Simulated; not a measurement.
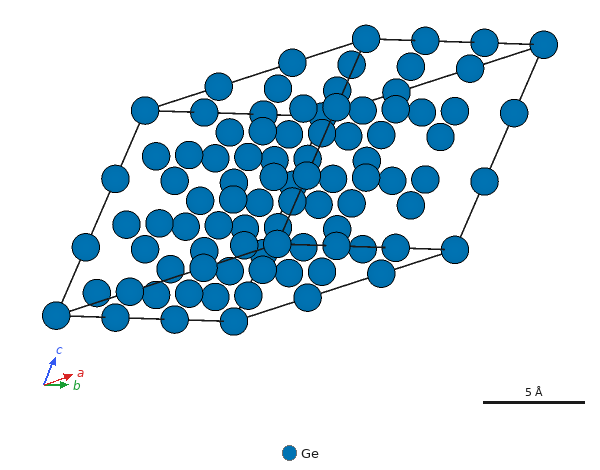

Figure 1. The input geometry (spheres-only view of the cell of the calculation, seen at an oblique angle). An atom can appear more than once, as a periodic image.

## Run report: Ge, single-point calculation

- system: Ge (Fd-3m, 54 atoms in the cell)
- method: DFT PBE, scalar-relativistic, plane waves, PAW, no spin polarisation

The structure derives from an entry of the Crystallography Open Database.

**Input file**
```yaml
crystal:
  lattice:
    - [0.0, 8.48673, 8.48673]
    - [8.48673, 0.0, 8.48673]
    - [8.48673, 8.48673, 0.0]
  atoms:
    - { symbol: Ge, position: [0.0, 0.0, 0.0] }
    - { symbol: Ge, position: [0.0, 0.0, 0.333333] }
    - { symbol: Ge, position: [0.0, 0.0, 0.666667] }
    - { symbol: Ge, position: [0.0, 0.333333, 0.0] }
    - { symbol: Ge, position: [0.0, 0.333333, 0.333333] }
    - { symbol: Ge, position: [0.0, 0.333333, 0.666667] }
    - { symbol: Ge, position: [0.0, 0.666667, 0.0] }
    - { symbol: Ge, position: [0.0, 0.666667, 0.333333] }
    - { symbol: Ge, position: [0.0, 0.666667, 0.666667] }
    - { symbol: Ge, position: [0.333333, 0.0, 0.0] }
    - { symbol: Ge, position: [0.333333, 0.0, 0.333333] }
    - { symbol: Ge, position: [0.333333, 0.0, 0.666667] }
    - { symbol: Ge, position: [0.333333, 0.333333, 0.0] }
    - { symbol: Ge, position: [0.333333, 0.333333, 0.333333] }
    - { symbol: Ge, position: [0.333333, 0.333333, 0.666667] }
    - { symbol: Ge, position: [0.333333, 0.666667, 0.0] }
    - { symbol: Ge, position: [0.333333, 0.666667, 0.333333] }
    - { symbol: Ge, position: [0.333333, 0.666667, 0.666667] }
    - { symbol: Ge, position: [0.666667, 0.0, 0.0] }
    - { symbol: Ge, position: [0.666667, 0.0, 0.333333] }
    - { symbol: Ge, position: [0.666667, 0.0, 0.666667] }
    - { symbol: Ge, position: [0.666667, 0.333333, 0.0] }
    - { symbol: Ge, position: [0.666667, 0.333333, 0.333333] }
    - { symbol: Ge, position: [0.666667, 0.333333, 0.666667] }
    - { symbol: Ge, position: [0.666667, 0.666667, 0.0] }
    - { symbol: Ge, position: [0.666667, 0.666667, 0.333333] }
    - { symbol: Ge, position: [0.666667, 0.666667, 0.666667] }
    - { symbol: Ge, position: [0.083333, 0.083333, 0.083333] }
    - { symbol: Ge, position: [0.083333, 0.083333, 0.416667] }
    - { symbol: Ge, position: [0.083333, 0.083333, 0.75] }
    - { symbol: Ge, position: [0.083333, 0.416667, 0.083333] }
    - { symbol: Ge, position: [0.083333, 0.416667, 0.416667] }
    - { symbol: Ge, position: [0.083333, 0.416667, 0.75] }
    - { symbol: Ge, position: [0.083333, 0.75, 0.083333] }
    - { symbol: Ge, position: [0.083333, 0.75, 0.416667] }
    - { symbol: Ge, position: [0.083333, 0.75, 0.75] }
    - { symbol: Ge, position: [0.416667, 0.083333, 0.083333] }
    - { symbol: Ge, position: [0.416667, 0.083333, 0.416667] }
    - { symbol: Ge, position: [0.416667, 0.083333, 0.75] }
    - { symbol: Ge, position: [0.416667, 0.416667, 0.083333] }
    - { symbol: Ge, position: [0.416667, 0.416667, 0.416667] }
    - { symbol: Ge, position: [0.416667, 0.416667, 0.75] }
    - { symbol: Ge, position: [0.416667, 0.75, 0.083333] }
    - { symbol: Ge, position: [0.416667, 0.75, 0.416667] }
    - { symbol: Ge, position: [0.416667, 0.75, 0.75] }
    - { symbol: Ge, position: [0.75, 0.083333, 0.083333] }
    - { symbol: Ge, position: [0.75, 0.083333, 0.416667] }
    - { symbol: Ge, position: [0.75, 0.083333, 0.75] }
    - { symbol: Ge, position: [0.75, 0.416667, 0.083333] }
    - { symbol: Ge, position: [0.75, 0.416667, 0.416667] }
    - { symbol: Ge, position: [0.75, 0.416667, 0.75] }
    - { symbol: Ge, position: [0.75, 0.75, 0.083333] }
    - { symbol: Ge, position: [0.75, 0.75, 0.416667] }
    - { symbol: Ge, position: [0.75, 0.75, 0.75] }
basis:
  ecutwfc: 420
  fft_grid_basis: typed
kpoints:
  mp_grid: { grid: [1, 1, 1] }
hamiltonian:
  xc: pbe
  pseudopotentials: { kind: paw }
scf:
  occupations: { method: gaussian, width: 0.05 }
output:
  forces: true
  stress: false
  eigenvalues: true
  bader: false
  write_density: true
  volumetric_format: npy
```

Hardware: 8 threads of Arm Neoverse V2, 24 GiB of memory available, shared host.

Launch command:
```bash
dft run input.yaml --threads 8 --pin off --max-ram 16384MiB --backend cpu --events-out ev --progress --plain --runs-dir out
```

**The program's output**
```
Warning: the atoms were moved onto the symmetric positions of the space group found under crystal.symmetry.tolerance 1.0e-5 (fractional; no operation is sought that the atoms, as they stand in a round, miss by more than twice it, and no atom is moved by as much as it), and the run uses the moved positions. Before a round's move an operation carried an atom to 1.96e-5 Å from where it should land, the largest such distance. Atom 13 (counting from 0) moved farthest, by 9.80e-6 Å; the longest move in fractions of the cell, of whichever atom, is 0.05 of the tolerance, in 1 round. To run the atoms as typed, lower crystal.symmetry.tolerance until the operations that they miss are no longer found, or set crystal.symmetry.detect: false (a key that needs symmetry detection or time reversal refuses this as the deck is read). The positions used, in the order of the run's atom list: position: [0.0, 0.0, 0.0]; position: [0.0, 0.0, 0.33333333333333337]; position: [0.0, 0.0, 0.6666666666666666]; position: [0.0, 0.33333333333333337, 0.0]; position: [0.0, 0.33333333333333337, 0.33333333333333337]; position: [0.0, 0.33333333333333337, 0.6666666666666666]; position: [0.0, 0.6666666666666666, 0.0]; position: [0.0, 0.6666666666666666, 0.33333333333333337]; position: [0.0, 0.6666666666666666, 0.6666666666666666]; position: [0.33333333333333337, 0.0, 0.0]; position: [0.33333333333333337, 0.0, 0.33333333333333337]; position: [0.33333333333333337, 0.0, 0.6666666666666666]; position: [0.33333333333333337, 0.33333333333333337, 0.0]; position: [0.33333333333333337, 0.33333333333333337, 0.33333333333333337]; position: [0.33333333333333337, 0.33333333333333337, 0.6666666666666666]; position: [0.33333333333333337, 0.6666666666666666, 0.0]; position: [0.33333333333333337, 0.6666666666666666, 0.33333333333333337]; position: [0.33333333333333337, 0.6666666666666666, 0.6666666666666666]; position: [0.6666666666666666, 0.0, 0.0]; position: [0.6666666666666666, 0.0, 0.33333333333333337]; position: [0.6666666666666666, 0.0, 0.6666666666666666]; position: [0.6666666666666666, 0.33333333333333337, 0.0]; position: [0.6666666666666666, 0.33333333333333337, 0.33333333333333337]; position: [0.6666666666666666, 0.33333333333333337, 0.6666666666666666]; position: [0.6666666666666666, 0.6666666666666666, 0.0]; position: [0.6666666666666666, 0.6666666666666666, 0.33333333333333337]; position: [0.6666666666666666, 0.6666666666666666, 0.6666666666666666]; position: [0.08333333333333334, 0.08333333333333334, 0.08333333333333334]; position: [0.08333333333333334, 0.08333333333333334, 0.4166666666666667]; position: [0.08333333333333334, 0.08333333333333334, 0.75]; position: [0.08333333333333334, 0.4166666666666667, 0.08333333333333334]; position: [0.08333333333333334, 0.4166666666666667, 0.4166666666666667]; position: [0.08333333333333334, 0.4166666666666667, 0.75]; position: [0.08333333333333334, 0.75, 0.08333333333333334]; position: [0.08333333333333334, 0.75, 0.4166666666666667]; position: [0.08333333333333334, 0.75, 0.75]; position: [0.4166666666666667, 0.08333333333333334, 0.08333333333333334]; position: [0.4166666666666667, 0.08333333333333334, 0.4166666666666667]; position: [0.4166666666666667, 0.08333333333333334, 0.75]; position: [0.4166666666666667, 0.4166666666666667, 0.08333333333333334]; position: [0.4166666666666667, 0.4166666666666667, 0.4166666666666667]; position: [0.4166666666666667, 0.4166666666666667, 0.75]; position: [0.4166666666666667, 0.75, 0.08333333333333334]; position: [0.4166666666666667, 0.75, 0.4166666666666667]; position: [0.4166666666666667, 0.75, 0.75]; position: [0.75, 0.08333333333333334, 0.08333333333333334]; position: [0.75, 0.08333333333333334, 0.4166666666666667]; position: [0.75, 0.08333333333333334, 0.75]; position: [0.75, 0.4166666666666667, 0.08333333333333334]; position: [0.75, 0.4166666666666667, 0.4166666666666667]; position: [0.75, 0.4166666666666667, 0.75]; position: [0.75, 0.75, 0.08333333333333334]; position: [0.75, 0.75, 0.4166666666666667]; position: [0.75, 0.75, 0.75];
Engine: dft, aarch64-unknown-linux-gnu
Pseudopotentials: kind: paw
Pseudopotential: Ge, paw, valence charge 14, recommended cutoff 420 eV (normal), Ge.paw
Functional definition: PBE
  parameter kappa = 0.804
  parameter beta = 0.06672455060314922
  exchange = pbe_x(kappa = kappa, mu = beta*pi^2/3)
  correlation = pbe_c(beta = beta)
Crystal: 54 atoms, lattice volume = 1222.506 Å³
Basis set: ecut = 420 eV, 23973 PW (Γ), exchange–correlation on 162×162×162 points (8 copies of the dense FFT grid, shifted against one another)
Bands: 454, of which v1, the nominal top of the filled ones, is band 378 counted from 1 (377 counted from 0)
Symmetry: 1296 space group operations
Space group: Fd-3m (ITA 227), of the structure as read, at distance tolerance 1.1e-4 Å
k-points: 1
Non-local potential: Ge, projectors of the file, l = 0: 2, l = 1: 2, l = 2: 3, l = 3: 1
PAW form: soft (Blöchl's): semilocal exchange-correlation on the pseudo side does not see the compensation charge
PAW one-centre angular grid: Ge, 590 points (default); XC on 64 Gauss nodes
Initial density: superposition of atomic densities (neutral atoms: chi_scale 0, normalization atom), corrected by the library's trained network
Initial wavefunctions: pseudopotential atomic-orbital guess
Functional: x = pbe(κ = 0.804, μ = 0.2195149727645171), c = pbe(β = 0.06672455060314922)
SCF iter   1: F=—  HF=-231907.640293 eV  |F-HF|=—  |Δ(HF+E_count)|=         —  Δρ=4.58e-3  dr2=3.46e-1  ethr=1.77e-3  ⟨swp⟩=5.0  Hψ=1521  notcnv=0  defer=16
preconditioner: auto → LDOS  [insulator: Δε(μ)=0.376 eV  Ē_g=22.492 eV  σ=0.050 eV  W_gap=0.51  n_scr=330 (ndim 8)  ℏωp=29.2 eV  f_vac=0.080  D(μ)=65.64/eV (n_scr^D=608)  ε∞_Penn≈2.7  β→1.0]
SCF iter   2: F=—  HF=-231907.570705 eV  |F-HF|=—  |Δ(HF+E_count)|=   6.96e-2  Δρ=1.62e-3  dr2=2.20e-2  ethr=4.58e-5  ⟨swp⟩=2.0  Hψ=914  notcnv=0  defer=61
SCF iter   3: F=—  HF=-231907.588663 eV  |F-HF|=—  |Δ(HF+E_count)|=   1.80e-2  Δρ=1.22e-3  dr2=1.46e-2  ethr=2.91e-6  ⟨swp⟩=2.0  Hψ=786  notcnv=0  defer=61
SCF iter   4: F=—  HF=-231907.568618 eV  |F-HF|=—  |Δ(HF+E_count)|=   2.00e-2  Δρ=9.45e-5  dr2=1.47e-4  ethr=1.93e-6  ⟨swp⟩=2.0  Hψ=772  notcnv=0  defer=61
SCF iter   5: F=—  HF=-231907.568588 eV  |F-HF|=—  |Δ(HF+E_count)|=   2.98e-5  Δρ=6.10e-6  dr2=1.97e-7  ethr=1.95e-8  ⟨swp⟩=2.0  Hψ=502  notcnv=0  defer=61
SCF iter   6: F=—  HF=-231907.569050 eV  |F-HF|=—  |Δ(HF+E_count)|=   4.62e-4  Δρ=5.23e-7  dr2=1.96e-9  ethr=1.32e-11  ⟨swp⟩=10.0  Hψ=2054  notcnv=0
SCF iter   7: F=-231907.569050 eV  HF=-231907.569050 eV  |F-HF|=1.16e-10  |Δ(HF+E_count)|=   1.80e-9  Δρ=7.04e-8  dr2=2.70e-11  ethr=1.00e-12  ⟨swp⟩=1.0  Hψ=959  notcnv=0
SCF 1 converged in 7 iterations: F = -231907.569050 eV  dr2 = 2.70e-11
  greatest PAW one-centre occupation: 0.998 electrons in one spin orbital (limit 2), on the Ge atom at site 53 (counted from 0), in its partial waves of l = 2
```

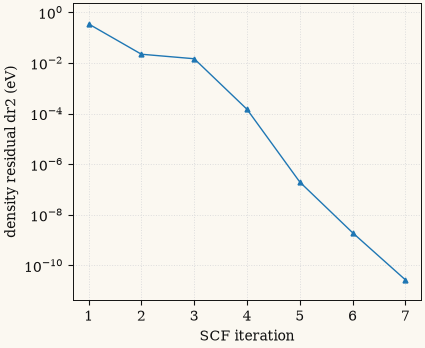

Figure 2. Convergence of the self-consistent field: density residual dr2 against the SCF iteration. The residual falls at every step.

```
SCF converged after 7 iterations
Free energy (F): -231907.569050 eV
Harris-Foulkes:  -231907.569050 eV  (|F-HF|=1.16e-10)
Internal energy: -231907.493024 eV  (E = F + TS)
E sigma→0 (E₀):  -231907.531037 eV
Entropy (-TS):   -0.076025 eV (-1.408 meV/atom)
Fermi energy:    8.715950 eV
--- Per-component energies (eV) ---
  E_band       = -7935.675044
  E_kinetic    = 6070.072828
  E_local      = -133566.242974  (includes V_loc(G=0)·N_el)
  E_nonlocal   = 22652.435484
  E_hartree    = 58704.269219
  E_xc         = -4085.043583
  E_vxc        = -3496.573187  (∫ρ·V_xc dr)
  E_paw        = -109130.366269  (= ΣΔE_a)
  E_vpaw       = -17003.927305  (= ΣTr[D̂ρ^β])
  E_aug_tail   = 0.019377  (compensation charges beyond the density's cutoff)
  E_ewald      = -72552.637106
  E_smearing   = -0.076025  (= −TS)
  E_closure    = -0.000000  (closes the sum)
  Σ components = -231907.569050   (vs F -231907.569050, Δ=0.00e0)
--- Forces (eV/Å), atoms counted from 1 ---
  atom   1  Ge    -0.00000000     0.00000000     0.00000000
  atom   2  Ge    -0.00000000     0.00000000     0.00000000
  atom   3  Ge    -0.00000000     0.00000000     0.00000000
  atom   4  Ge    -0.00000000     0.00000000     0.00000000
  atom   5  Ge    -0.00000000     0.00000000     0.00000000
  atom   6  Ge    -0.00000000     0.00000000     0.00000000
  atom   7  Ge    -0.00000000     0.00000000     0.00000000
  atom   8  Ge    -0.00000000     0.00000000     0.00000000
  atom   9  Ge    -0.00000000     0.00000000     0.00000000
  atom  10  Ge    -0.00000000     0.00000000     0.00000000
  atom  11  Ge    -0.00000000     0.00000000     0.00000000
  atom  12  Ge    -0.00000000     0.00000000     0.00000000
  atom  13  Ge    -0.00000000     0.00000000     0.00000000
  atom  14  Ge    -0.00000000     0.00000000     0.00000000
  atom  15  Ge    -0.00000000     0.00000000     0.00000000
  atom  16  Ge    -0.00000000     0.00000000     0.00000000
  atom  17  Ge    -0.00000000     0.00000000     0.00000000
  atom  18  Ge    -0.00000000     0.00000000     0.00000000
  atom  19  Ge    -0.00000000     0.00000000     0.00000000
  atom  20  Ge     0.00000000     0.00000000     0.00000000
  atom  21  Ge    -0.00000000     0.00000000     0.00000000
  atom  22  Ge    -0.00000000     0.00000000     0.00000000
  atom  23  Ge    -0.00000000    -0.00000000     0.00000000
  atom  24  Ge     0.00000000     0.00000000     0.00000000
  atom  25  Ge     0.00000000     0.00000000     0.00000000
  atom  26  Ge     0.00000000     0.00000000     0.00000000
  atom  27  Ge     0.00000000     0.00000000     0.00000000
  atom  28  Ge    -0.00000000     0.00000000    -0.00000000
  atom  29  Ge    -0.00000000    -0.00000000    -0.00000000
  atom  30  Ge    -0.00000000    -0.00000000    -0.00000000
  atom  31  Ge    -0.00000000    -0.00000000    -0.00000000
  atom  32  Ge    -0.00000000     0.00000000     0.00000000
  atom  33  Ge    -0.00000000    -0.00000000    -0.00000000
  atom  34  Ge    -0.00000000    -0.00000000    -0.00000000
  atom  35  Ge    -0.00000000    -0.00000000    -0.00000000
  atom  36  Ge    -0.00000000    -0.00000000    -0.00000000
  atom  37  Ge    -0.00000000    -0.00000000    -0.00000000
  atom  38  Ge    -0.00000000    -0.00000000    -0.00000000
  atom  39  Ge    -0.00000000    -0.00000000    -0.00000000
  atom  40  Ge    -0.00000000    -0.00000000    -0.00000000
  atom  41  Ge    -0.00000000    -0.00000000    -0.00000000
  atom  42  Ge    -0.00000000    -0.00000000    -0.00000000
  atom  43  Ge    -0.00000000    -0.00000000    -0.00000000
  atom  44  Ge    -0.00000000    -0.00000000    -0.00000000
  atom  45  Ge    -0.00000000    -0.00000000    -0.00000000
  atom  46  Ge    -0.00000000    -0.00000000    -0.00000000
  atom  47  Ge    -0.00000000    -0.00000000    -0.00000000
  atom  48  Ge    -0.00000000    -0.00000000    -0.00000000
  atom  49  Ge    -0.00000000    -0.00000000    -0.00000000
  atom  50  Ge    -0.00000000    -0.00000000    -0.00000000
  atom  51  Ge    -0.00000000    -0.00000000    -0.00000000
  atom  52  Ge    -0.00000000    -0.00000000    -0.00000000
  atom  53  Ge    -0.00000000    -0.00000000    -0.00000000
  atom  54  Ge    -0.00000000    -0.00000000    -0.00000000
  max |Σ_I F_I| component: 1.35e-24 eV/Å
--- Band table (eV) ---
  k-point 0: bands = ["-16.1302", "-16.1302", "-16.1302", "-16.1302", "-16.1302", "-16.1302", "-16.1302", "-16.1302", "-16.1302", "-16.1302", ... 244 levels left out ..., "-15.7762", "-15.7762", "-15.7762", "-15.7762", "-15.7614", "-15.7614", "-15.7614", "-15.7614", "-15.7614", "-15.7614", "-15.7614", "-15.7614", "-15.7614", "-15.7614", "-15.7614", "-15.7614", "-4.1030", "-2.8322", "-2.8322", "-2.8322", "-2.8322", "-2.8322", "-2.8322", "-2.8322", "-2.8322", "-2.3208", "-2.3208", "-2.3208", "-2.3208",
      "-2.3208", "-2.3208", "-1.1152", "-1.1152", "-1.1152", "-1.1152", "-1.1152", "-1.1152", "-1.1152", "-1.1152", "-1.1152", "-1.1152", "-1.1152", "-1.1152", "0.8400", "0.8400", "0.8400", "0.8400", "0.8400", "0.8400", "0.8400", "0.8400", "0.8400", "0.8400", "0.8400", "0.8400", "2.4820", "2.4820", "2.4820", "2.4820", "2.4820", "2.4820", "2.5839", "2.5839", "2.5839", "2.5839", "2.5839", "2.5839", "2.5839", "2.5839",
      "4.2069", "4.2069", "4.2069", "4.2069", "4.2069", "4.2069", "4.2069", "4.2069", "4.2069", "4.2069", "4.2069", "4.2069", "6.0545", "6.0545", "6.0545", "6.0545", "6.0545", "6.0545", "6.0545", "6.0545", "6.0545", "6.0545", "6.0545", "6.0545", "6.3496", "6.3496", "6.3496", "6.3496", "6.3496", "6.3496", "6.3496", "6.3496", "6.3496", "6.3496", "6.3496", "6.3496", "7.5009", "7.5009", "7.5009", "7.5009",
      "7.5009", "7.5009", "7.5009", "7.5009", "7.5009", "7.5009", "7.5009", "7.5009", "7.5009", "7.5009", "7.5009", "7.5009", "8.6784", "8.6784", "8.6784", "8.7219", "9.0790", "9.0790", "9.0790", "9.0790", "9.0790", "9.0790", "9.0790", "9.0790", "9.3206", "9.3206", "9.3206", "9.3206", "9.3206", "9.3206", "10.0958", "10.0958", "10.0958", "10.0958", "10.0958", "10.0958", "10.0958", "10.0958", "10.0958", "10.0958",
      "10.0958", "10.0958", "10.6235", "10.6235", "10.6235", "10.6235", "10.6235", "10.6235", "11.1866", "11.1866", "11.1866", "12.4122", "12.4122", "12.4122", "12.4122", "12.4122", "12.4122", "12.4122", "12.4122", "12.4122", "12.4122", "12.4122", "12.4122", "12.4122", "12.4122", "12.4122", "12.4122", "14.4148", "14.4148", "14.4148", "14.4148", "14.4148", "14.4148", "14.4148", "14.4148", "14.4148", "14.4148", "14.4148", "14.4148", "15.0609",
      "15.0609", "15.0609", "15.0609", "15.0609", "15.0609", "15.0609", "15.0609", "15.0609", "15.0609", "15.0609", "15.0609"]
```

**Key numbers**

| quantity | value |
| --- | --- |
| outcome | converged |
| space group (tolerance 0.01 Å) | Fd-3m (227) |
| electrons treated | 756 |
| free energy | −231907.5690 eV |
| Fermi energy | 8.716 eV |
| gap on the k-point mesh | 0.04 eV |
| largest force (length of the vector) | under 0.001 eV/Å |
| wall time | 6.8 s (CPU time 49 s) |
| peak memory | 1.8 GiB |

Warnings of the run: the structure was made exactly symmetric. The k-point mesh is coarse for a cell of this size, so the results may not be converged.
